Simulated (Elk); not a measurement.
## Si2W: convergence and level of theory in optics

How far do the settings move the optical read-outs of Si2W?

Calculated with Elk 11.2.3 (patched build); DFT, LDA, all-electron APW+lo, Dirac cores, scalar-relativistic bands, independent-particle optical response without local fields.

### 1. The starting structure

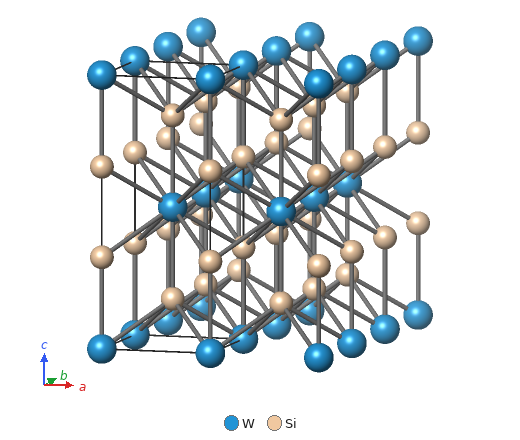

Start, viewed slightly off an axis; tungsten blue, silicon light orange. 2×3×1 cells are drawn. This picture shows the conventional cell, with its axes. Some periodic images of atoms are drawn too.

### 2. Ground state

The self-consistent density comes first; it also tells whether there is a gap, which decides the occupations and the need for a Drude term.

This step: DFT, LDA, all-electron APW+lo, Dirac cores, scalar-relativistic bands, ground state (Elk 11.2.3 (patched build)).

elk.in reads:

```
tasks
  0
  120

xctype
  3

nempty
  9

lorbcnd
  .true.

rgkmax
  7.0

swidth
  0.0018375

maxscl
  100

epsengy
  1e-05

sppath
  './'

avec
  -3.036600909661 3.036600909661 7.398183291604
  3.036600909661 -3.036600909661 7.398183291604
  3.036600909661 3.036600909661 -7.398183291604

atoms
  2
  'W.in'
  1
  0.000000000000 0.000000000000 0.000000000000   0.000 0.000 0.000
  'Si.in'
  2
  0.665300000000 0.665300000000 0.000000000000   0.000 0.000 0.000
  0.334700000000 0.334700000000 0.000000000000   0.000 0.000 0.000

ngridk
  11 11 11
```

On the command line:

```console
$ OMP_NUM_THREADS=4 elk
```

Numbers of over 12 decimals in the logs are rounded to 6 here.

What it wrote:

```text
┌─────────────────────────┐
│ Elk code version 11.2.3 │
└─────────────────────────┘

All units are atomic (Hartree, Bohr, etc.)

┌─────────────────────────────────────────────────┐
│ Ground-state run starting from atomic densities │
└─────────────────────────────────────────────────┘

Lattice vectors :
  -3.036600910       3.036600910       7.398183292
   3.036600910      -3.036600910       7.398183292
   3.036600910       3.036600910      -7.398183292

Reciprocal lattice vectors :
 -0.2528571970E-16   1.034575417      0.4246437983
[...]
muffin-tins (core leakage)
  species : 1 (W)
[...]
species : 2 (Si)
   atom 1                    :    12.23345148     (  0.1764785446E-02)
   atom 2                    :    12.23345148     (  0.1764785446E-02)
 total in muffin-tins        :    97.72070275
 total calculated charge     :    101.9962343
 total charge                :    102.0000000
 error                       :   0.3765742123E-02

┌──────────────────────────────┐
│ Self-consistent loop stopped │
└──────────────────────────────┘

Warning : core states of species 2 leak from the muffin-tin :   0.1764785446E-02

Wrote STATE.OUT
[key lines of the parts left out:]
total energy                :     -16734.853009097
```

Elapsed: 22 s, on 4 threads of Arm Neoverse V2, shared host; peak memory 0.16 GiB; 78 s of CPU time.

Read-outs, printed or worked out from the files:

* total energy: -16735 Ha
* Fermi energy: 12.21 eV
* DOS at the Fermi level: 0.3628 states/eV/cell

There are states at the Fermi level within the smearing, so the occupations stay smeared and the carriers get a Drude term.

### 3. Independent particles

With the density converged, the vertical transitions are summed over the zone.

This step: DFT, LDA, all-electron APW+lo, Dirac cores, scalar-relativistic bands, independent-particle optical response without local fields (Elk 11.2.3 (patched build)).

elk.in: that of step 2 with these lines changed.

```diff
@@ -1,4 +1,10 @@
 tasks
-  0
-  120
+  121
+
+optcomp
+  1 1
+  3 3
+
+intraband
+  .true.
 
@@ -17,9 +23,7 @@
 swidth
-  0.0018375
+  0.0055124
 
-maxscl
-  100
-
-epsengy
-  1e-05
+wplot
+  400 100 0
+  0.0 0.58799
```

On the command line:

```console
$ OMP_NUM_THREADS=4 elk
```

What it wrote:

```text
┌─────────────────────────────────┐
│ Elk code version 11.2.3 started │
└─────────────────────────────────┘

┌────────────────────┐
│ Current task : 121 │
└────────────────────┘
Info(checkmt): changed muffin-tin radius of species 1 (W) from   2.8000 to   2.7396
Info(checkmt): changed muffin-tin radius of species 2 (Si) from   2.2000 to   2.1525

Info(dielectric):
 dielectric tensor written to EPSILON_ij.OUT
 optical conductivity written to SIGMA_ij.OUT
 plasma frequency written to PLASMA_ij.OUT
 for components
  i = 1, j = 1
  i = 3, j = 3

┌──────────────────┐
│ Elk code stopped │
└──────────────────┘
```

The job ended after 4.1 s (4 threads; peak memory 0.03 GiB).

Numbers from this step:

```
Drude plasma energy, first axis : 2.777 eV
```

The Im ε has structure finer than the step of the table below, so its rows give means over 1 eV, whole bins alone (the curve runs from 0.32 to 16.0 eV). Peaks (eV: height): E ∥ x 4.1: 27.6, 5.0: 27.4; E ∥ z 2.5: 42.0.

Sum at mesh points, not converged in k. The Im ε by photon energy; means over each step:

| photon energy (eV) | E ∥ x | E ∥ z |
| --- | --- | --- |
| 1 | 5.41 | 6.00 |
| 2 | 9.12 | 18.9 |
| 3 | 17.1 | 33.3 |
| 4 | 24.9 | 20.4 |
| 5 | 26.0 | 19.9 |
| 6 | 20.6 | 18.1 |
| 7 | 12.8 | 15.8 |
| 8 | 6.53 | 7.52 |
| 9 | 4.18 | 4.17 |
| 10 | 2.91 | 2.35 |
| 11 | 1.80 | 1.51 |
| 12 | 1.38 | 0.983 |
| 13 | 1.10 | 0.741 |
| 14 | 0.802 | 0.576 |
| 15 | 0.569 | 0.455 |

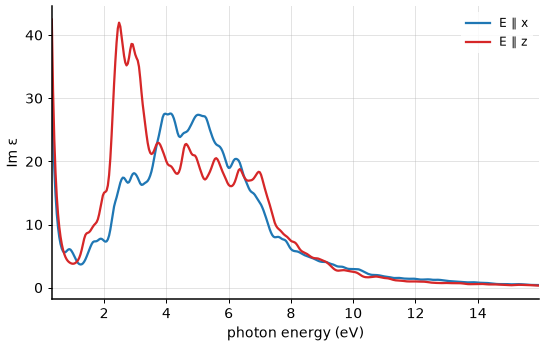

Im ε against photon energy.

### 4. Ground state with PBE

The potential changes, so the ground state is converged anew from the last density.

This step: DFT, PBE, all-electron APW+lo, Dirac cores, scalar-relativistic bands, ground state (Elk 11.2.3 (patched build)).

elk.in: that of step 3 with these lines changed.

```diff
@@ -1,13 +1,7 @@
 tasks
-  121
-
-optcomp
-  1 1
-  3 3
-
-intraband
-  .true.
+  1
+  120
 
 xctype
-  3
+  20
 
@@ -23,7 +17,9 @@
 swidth
-  0.0055124
+  0.0018375
 
-wplot
-  400 100 0
-  0.0 0.58799
+maxscl
+  100
+
+epsengy
+  1e-05
```

On the command line:

```console
$ OMP_NUM_THREADS=4 elk
```

What it wrote:

```text
ion                 :     -5.666595
 electron entropic           :    -0.10368671627568E-03
 total energy                :     -16742.585890541

Density of states at Fermi energy :    9.870681749
 (states/Hartree/unit cell)

Estimated indirect band gap :   0.9922657947E-03
 from k-point 113 to k-point 121
Estimated direct band gap   :   0.1118043749E-01
 at k-point 123

Charges :
 core                        :    66.00000000
 valence                     :    36.00000000
 interstitial                :    4.279889039
[...]
muffin-tins (core leakage)
  species : 1 (W)
[...]
species : 2 (Si)
   atom 1                    :    12.22122460     (  0.1725483466E-02)
   atom 2                    :    12.22122460     (  0.1725483466E-02)
 total in muffin-tins        :    97.66834466
 total calculated charge     :    101.9962994
 total charge                :    102.0000000
 error                       :   0.3700628413E-02

┌──────────────────────────────┐
│ Self-consistent loop stopped │
└──────────────────────────────┘

Warning : core states of species 2 leak from the muffin-tin :   0.1725483466E-02

Wrote STATE.OUT
[key lines of the parts left out:]
total energy                :     -16746.243388742
```

Run time: 28 s. Hardware: 4 threads; peak memory 0.17 GiB; 99 s of CPU time.

Numbers from this step:

- total energy: -16746 Ha
- Fermi energy: 12.53 eV
- DOS at the Fermi level: 0.3676 states/eV/cell

### 5. Functional PBE

Another local or semilocal functional on the same cell shows how much of the result is the choice of functional.

This step: DFT, PBE, all-electron APW+lo, Dirac cores, scalar-relativistic bands, independent-particle optical response without local fields (Elk 11.2.3 (patched build)).

elk.in: that of step 4 with these lines changed.

```diff
@@ -1,4 +1,10 @@
 tasks
-  1
-  120
+  121
+
+optcomp
+  1 1
+  3 3
+
+intraband
+  .true.
 
@@ -17,9 +23,7 @@
 swidth
-  0.0018375
+  0.0055124
 
-maxscl
-  100
-
-epsengy
-  1e-05
+wplot
+  400 100 0
+  0.0 0.58799
```

On the command line:

```console
$ OMP_NUM_THREADS=4 elk
```

What it wrote:

```text
┌─────────────────────────────────┐
│ Elk code version 11.2.3 started │
└─────────────────────────────────┘

Info(readinput): the functional depends on the density's gradient
 muffin-tin radial points multiplied by    2.00000
 (not where nrmtscf is given)

┌────────────────────┐
│ Current task : 121 │
└────────────────────┘
Info(checkmt): changed muffin-tin radius of species 1 (W) from   2.8000 to   2.7396
Info(checkmt): changed muffin-tin radius of species 2 (Si) from   2.2000 to   2.1525

Info(dielectric):
 dielectric tensor written to EPSILON_ij.OUT
 optical conductivity written to SIGMA_ij.OUT
 plasma frequency written to PLASMA_ij.OUT
 for components
  i = 1, j = 1
  i = 3, j = 3

┌──────────────────┐
│ Elk code stopped │
└──────────────────┘
```

Run time: 4.3 s. Hardware: 4 threads; peak memory 0.03 GiB.

Numbers from this step:

* Drude plasma energy, first axis: 2.789 eV

The runs together, line E ∥ x. Table of Im ε, E ∥ x by photon energy; read off at these points:

| photon energy (eV) | base run | functional PBE |
| --- | --- | --- |
| 1.0 | 5.43 | 5.26 |
| 2.0 | 7.42 | 7.38 |
| 3.0 | 18.0 | 17.9 |
| 4.0 | 27.5 | 26.0 |
| 4.1 | 27.5 | 25.7 |
| 5.0 | 27.4 | 27.6 |
| 6.0 | 19.0 | 19.6 |
| 7.0 | 13.5 | 13.6 |
| 8.0 | 6.13 | 6.64 |
| 9.0 | 4.10 | 4.12 |
| 10.0 | 2.96 | 3.06 |
| 11.0 | 1.79 | 1.82 |
| 12.0 | 1.40 | 1.40 |
| 13.0 | 1.10 | 1.11 |
| 14.0 | 0.813 | 0.817 |
| 15.0 | 0.557 | 0.565 |

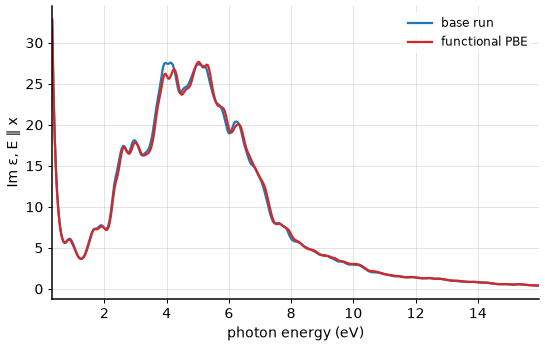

Im ε, E ∥ x, plotted against photon energy.

The Drude plasma energy along the first axis goes from 2.78 to 2.79 eV, at about the same cost with the bands' step included (this step alone took 4.3 s, against 4.1 s).

### 6. Ground state with TB-mBJ

This step: DFT, mBJ, all-electron APW+lo, Dirac cores, scalar-relativistic bands, ground state (Elk 11.2.3 (patched build)).

elk.in: that of step 5 with these lines changed.

```diff
@@ -1,13 +1,10 @@
 tasks
-  121
-
-optcomp
-  1 1
-  3 3
-
-intraband
-  .true.
+  1
+  120
 
 xctype
-  20
+  100 208 12
+
+metagga
+  .true.
 
@@ -23,7 +20,9 @@
 swidth
-  0.0055124
+  0.0018375
 
-wplot
-  400 100 0
-  0.0 0.58799
+maxscl
+  100
+
+epsengy
+  1e-05
```

On the command line:

```console
$ OMP_NUM_THREADS=4 elk
```

What it wrote:

```text
    -16371.141408502

Density of states at Fermi energy :    10.02584710
 (states/Hartree/unit cell)

Estimated indirect band gap :   0.1112286039E-02
 from k-point 113 to k-point 121
Estimated direct band gap   :   0.1091250151E-01
 at k-point 123

Charges :
 core                        :    66.00000000
 valence                     :    36.00000000
 interstitial                :    4.331323643
 muffin-tins (core leakage)
  species : 1 (W)
   atom 1                    :    73.22745024     (  0.1083441603E-06)
  species : 2 (Si)
[...]
muffin-tins (core leakage)
  species : 1 (W)
[...]
species : 2 (Si)
   atom 1                    :    12.19624527     (  0.1517284612E-02)
   atom 2                    :    12.19624527     (  0.1517284612E-02)
 total in muffin-tins        :    97.66464828
 total calculated charge     :    101.9967133
 total charge                :    102.0000000
 error                       :   0.3286705121E-02

Tran-Blaha '09 constant c :    1.051169462

┌──────────────────────────────┐
│ Self-consistent loop stopped │
└──────────────────────────────┘

Warning : core states of species 2 leak from the muffin-tin :   0.1517284612E-02

Wrote STATE.OUT
[key lines of the parts left out:]
total energy                :     -16378.736614301
```

The job ended after 4.1 min (4 threads; peak memory 0.31 GiB; 15 min of CPU time).

This step gave:

| Quantity | Value |
| --- | --- |
| Fermi energy | 12.15 eV |
| DOS at the Fermi level | 0.3504 states/eV/cell |

### 7. Functional TB-mBJ

The TB-mBJ potential is a meta-GGA potential fitted to gaps; it has no energy functional, so it serves for bands and spectra only.

This step: DFT, mBJ, all-electron APW+lo, Dirac cores, scalar-relativistic bands, independent-particle optical response without local fields (Elk 11.2.3 (patched build)).

elk.in: that of step 6 with these lines changed.

```diff
@@ -1,4 +1,10 @@
 tasks
-  1
-  120
+  121
+
+optcomp
+  1 1
+  3 3
+
+intraband
+  .true.
 
@@ -20,9 +26,7 @@
 swidth
-  0.0018375
+  0.0055124
 
-maxscl
-  100
-
-epsengy
-  1e-05
+wplot
+  400 100 0
+  0.0 0.58799
```

On the command line:

```console
$ OMP_NUM_THREADS=4 elk
```

What it wrote:

```text
┌─────────────────────────────────┐
│ Elk code version 11.2.3 started │
└─────────────────────────────────┘

Info(readinput): parameters set by metagga option
 lmaxi : 2
 gmaxvr :    16.00000000
 nrmtscf :    3.000000000
 msmgmt : 4
 epspot :    1000000.000
 epsengy :   0.1000000000E-05
 rminall :   0.1000000000E-04

┌────────────────────┐
│ Current task : 121 │
└────────────────────┘
Info(checkmt): changed muffin-tin radius of species 1 (W) from   2.8000 to   2.7396
Info(checkmt): changed muffin-tin radius of species 2 (Si) from   2.2000 to   2.1525

Info(dielectric):
 dielectric tensor written to EPSILON_ij.OUT
 optical conductivity written to SIGMA_ij.OUT
 plasma frequency written to PLASMA_ij.OUT
 for components
  i = 1, j = 1
  i = 3, j = 3

┌──────────────────┐
│ Elk code stopped │
└──────────────────┘
```

The job ended after 4.5 s (4 threads; peak memory 0.05 GiB; 18 s of CPU time).

Read-outs, printed or worked out from the files:

| Property | Result |
| --- | --- |
| Drude plasma energy, first axis | 2.655 eV |

TB-mBJ gaps from this build of Elk lie 0.1 to 0.25 eV off published all-electron values in test cases.

The runs together, line E ∥ x. Table of Im ε, E ∥ x by photon energy; read off at these points:

| photon energy (eV) | base run | functional TB-mBJ |
| --- | --- | --- |
| 1.0 | 5.43 | 6.28 |
| 2.0 | 7.42 | 7.12 |
| 3.0 | 18.0 | 16.9 |
| 4.0 | 27.5 | 26.0 |
| 4.1 | 27.5 | 26.9 |
| 5.0 | 27.4 | 26.8 |
| 5.2 | 27.2 | 28.0 |
| 6.0 | 19.0 | 20.4 |
| 7.0 | 13.5 | 14.3 |
| 8.0 | 6.13 | 6.56 |
| 9.0 | 4.10 | 4.23 |
| 10.0 | 2.96 | 2.97 |
| 11.0 | 1.79 | 1.87 |
| 12.0 | 1.40 | 1.47 |
| 13.0 | 1.10 | 1.17 |
| 14.0 | 0.813 | 0.822 |
| 15.0 | 0.557 | 0.583 |

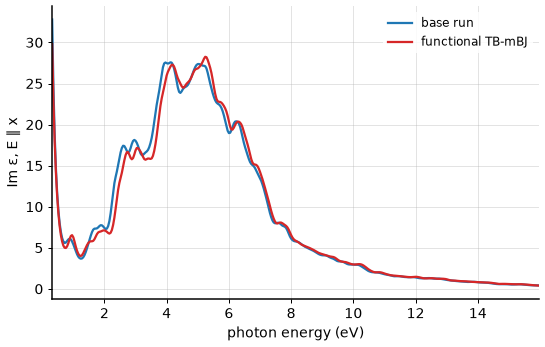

Im ε, E ∥ x, plotted against photon energy.

The Drude plasma energy along the first axis goes from 2.78 to 2.66 eV, at 9.7 times the base run's time with the bands' step included (this step alone took 4.5 s, against 4.1 s).

### 8. Ground state with TB-mBJ and spin-orbit coupling

This step: DFT, mBJ, all-electron APW+lo, Dirac cores, scalar-relativistic bands with second-variational spin-orbit coupling, ground state (Elk 11.2.3 (patched build)).

elk.in: that of step 7 with these lines changed.

```diff
@@ -1,10 +1,4 @@
 tasks
-  121
-
-optcomp
-  1 1
-  3 3
-
-intraband
-  .true.
+  1
+  120
 
@@ -25,8 +19,16 @@
 
+spinorb
+  .true.
+
+cmagz
+  .true.
+
 swidth
-  0.0055124
+  0.0018375
 
-wplot
-  400 100 0
-  0.0 0.58799
+maxscl
+  100
+
+epsengy
+  1e-05
```

On the command line:

```console
$ OMP_NUM_THREADS=4 elk
```

What it wrote:

```text
t)   :   0.2456642065E-02 (  0.1000000000E-04)

[... 19 loops left out ...]

┌──────────────────┐
│ Loop number : 22 │
└──────────────────┘

Energies :
 Fermi                       :     0.446780
 sum of occupied eigenvalues :     -10220.398190650
 electron kinetic            :      18802.903313478
 core electron kinetic       :      18152.790842960
 Coulomb                     :     -35181.664031452
 Coulomb potential           :     -28524.040530979
 nuclear-nuclear             :     -1505.3613557111
[...]
error                       :   0.3285596409E-02

Moments :
 interstitial                :   0.2989308487E-21
 muffin-tins
  species : 1 (W)
   atom 1                    :   0.1951659216E-21
  species : 2 (Si)
   atom 1                    :  -0.4486910016E-20
   atom 2                    :  -0.4486910016E-20
 total in muffin-tins        :  -0.8778654111E-20
 total moment                :  -0.8479723263E-20

Tran-Blaha '09 constant c :    1.051413360

┌──────────────────────────────┐
│ Self-consistent loop stopped │
└──────────────────────────────┘

Warning : core states of species 2 leak from the muffin-tin :   0.1516904883E-02

Wrote STATE.OUT
[key lines of the parts left out:]
total energy                :     -16378.760829952
```

Run time: 15 min. Hardware: 4 threads; peak memory 0.7 GiB.

Read-outs, printed or worked out from the files:

- Fermi energy: 12.16 eV
- DOS at the Fermi level: 0.3314 states/eV/cell
- total moment: -8.48e-21 μB

### 9. Spin-orbit coupling, TB-mBJ

Does spin-orbit coupling matter here? It needs spinor wave functions, so it costs several times more.

This step: DFT, mBJ, all-electron APW+lo, Dirac cores, scalar-relativistic bands with second-variational spin-orbit coupling, independent-particle optical response without local fields (Elk 11.2.3 (patched build)).

elk.in: that of step 8 with these lines changed.

```diff
@@ -1,4 +1,10 @@
 tasks
-  1
-  120
+  121
+
+optcomp
+  1 1
+  3 3
+
+intraband
+  .true.
 
@@ -26,9 +32,7 @@
 swidth
-  0.0018375
+  0.0055124
 
-maxscl
-  100
-
-epsengy
-  1e-05
+wplot
+  400 100 0
+  0.0 0.58799
```

On the command line:

```console
$ OMP_NUM_THREADS=4 elk
```

What it wrote:

```text
┌─────────────────────────────────┐
│ Elk code version 11.2.3 started │
└─────────────────────────────────┘

Info(readinput): parameters set by metagga option
 lmaxi : 2
 gmaxvr :    16.00000000
 nrmtscf :    3.000000000
 msmgmt : 4
 epspot :    1000000.000
 epsengy :   0.1000000000E-05
 rminall :   0.1000000000E-04

┌────────────────────┐
│ Current task : 121 │
└────────────────────┘

Warning(chksvso): spin-orbit splittings by the second variation are low [figures from our tests cut]: local-orbitals by j (lorbdm 7 and 8, zora) mend levels alone
Info(checkmt): changed muffin-tin radius of species 1 (W) from   2.8000 to   2.7396
Info(checkmt): changed muffin-tin radius of species 2 (Si) from   2.2000 to   2.1525

Warning(init1): few empty states an atom for a second variation :    9.000000000
 they are its basis, with spin, DFT+U, afieldc (12 by default), in Hartree-Fock and RDMFT; 30 and more for pressures

Info(dielectric):
 dielectric tensor written to EPSILON_ij.OUT
 optical conductivity written to SIGMA_ij.OUT
 plasma frequency written to PLASMA_ij.OUT
 for components
  i = 1, j = 1
  i = 3, j = 3

┌──────────────────┐
│ Elk code stopped │
└──────────────────┘
```

Run time: 16 s. Hardware: 4 threads; peak memory 0.06 GiB; 64 s of CPU time.

Numbers from this step:

```
Drude plasma energy, first axis : 2.595 eV
```

TB-mBJ gaps from this build of Elk lie 0.1 to 0.25 eV off published all-electron values in test cases.

The runs together, line E ∥ x. The Im ε, E ∥ x by photon energy; read off at these points:

| photon energy (eV) | functional TB-mBJ | spin-orbit coupling, TB-mBJ |
| --- | --- | --- |
| 1.0 | 6.28 | 6.40 |
| 2.0 | 7.12 | 7.40 |
| 3.0 | 16.9 | 16.8 |
| 4.0 | 26.0 | 26.1 |
| 4.2 | 27.3 | 27.1 |
| 5.0 | 26.8 | 26.3 |
| 5.2 | 28.0 | 27.8 |
| 6.0 | 20.4 | 20.3 |
| 7.0 | 14.3 | 14.0 |
| 8.0 | 6.56 | 6.56 |
| 9.0 | 4.23 | 4.24 |
| 10.0 | 2.97 | 3.00 |
| 11.0 | 1.87 | 1.91 |
| 12.0 | 1.47 | 1.46 |
| 13.0 | 1.17 | 1.17 |
| 14.0 | 0.822 | 0.818 |
| 15.0 | 0.583 | 0.599 |

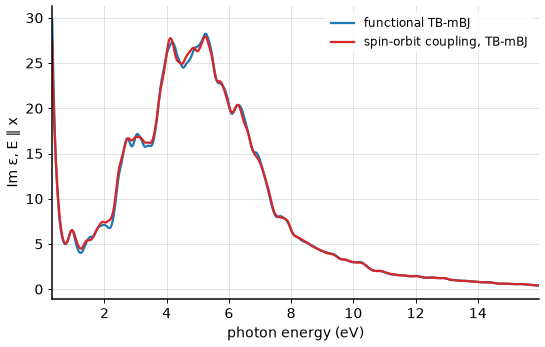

Im ε, E ∥ x against photon energy.

Against “functional TB-mBJ”: The Drude plasma energy along the first axis goes from 2.66 to 2.59 eV, at 3.7 times that run's time with the bands' step included (this step alone took 16 s, against 4.5 s).

### 10. The ladder

Times include the step that made the bands; memory is that of the last step alone.

Times are for 4 threads of Arm Neoverse V2, shared host. Results by setting:

| no. | run | Drude plasma energy, first axis (eV) | time | memory (GiB) |
| --- | --- | --- | --- | --- |
| 1 | independent particles | 2.777 | 26 s | 0.03 |
| 2 | functional PBE | 2.789 | 32 s | 0.03 |
| 3 | functional TB-mBJ | 2.655 | 4.1 min | 0.05 |
| 4 | spin-orbit coupling, TB-mBJ | 2.595 | 15 min | 0.06 |

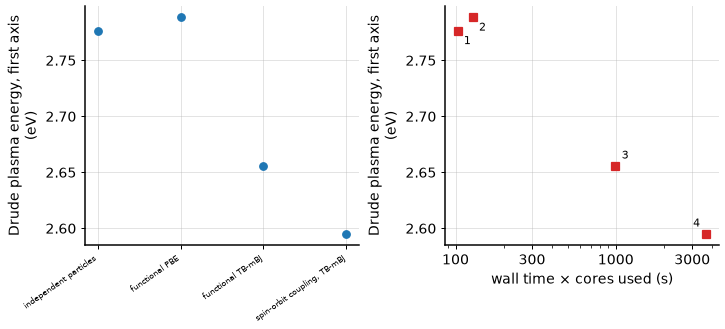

The series as plots; the last panel sets the first result against cost, with the runs numbered as in the table.

### 11. Outcome

- Drude plasma energy, first axis: 2.78 eV

The Drude plasma energy along the first axis moves most in “functional TB-mBJ” (-4 %) and “spin-orbit coupling, TB-mBJ, against functional TB-mBJ” (-2 %). It changes by under 1 % in “functional PBE”. Along x the bare Drude plasma energy is 2.8 eV; Re ε first rises through zero at 0.57 eV, far lower, because interband transitions screen the carriers. Im ε is 7.8 there, so the loss peak at that energy is weak. Across the runs of step 10 the Drude plasma energy, first axis runs from 2.59 eV (spin-orbit coupling, TB-mBJ) to 2.79 eV (functional PBE), while the wall time spans a factor of 36. The carriers' damping of 0.15 eV is typed, not computed; at 0.8 eV the carriers give 38 % of Im ε along the first axis; the rest comes from the sum over bands, which at low energy also holds close bands and the noise of the mesh. Spin-orbit coupling is left out of the base run although heavy atoms are present. In the base run the sum runs over mesh points 0.25 Å⁻¹ apart with no interpolation, so peaks are partly noise of the mesh, and the Drude plasma energy, a sum over the Fermi surface, isn't converged.

[Machine, clock and banner lines and Python warnings are left out of the logs.]

[Logs are printed without paths, hosts, clocks, repeated set-up lines and the standing remarks that a program may print on its own settings, such as how far it seeks lower states.]

[Hosts, paths, dates, database ids (printed as entryN), source tags and the programs' standing remarks are cut or masked in the printed files.]
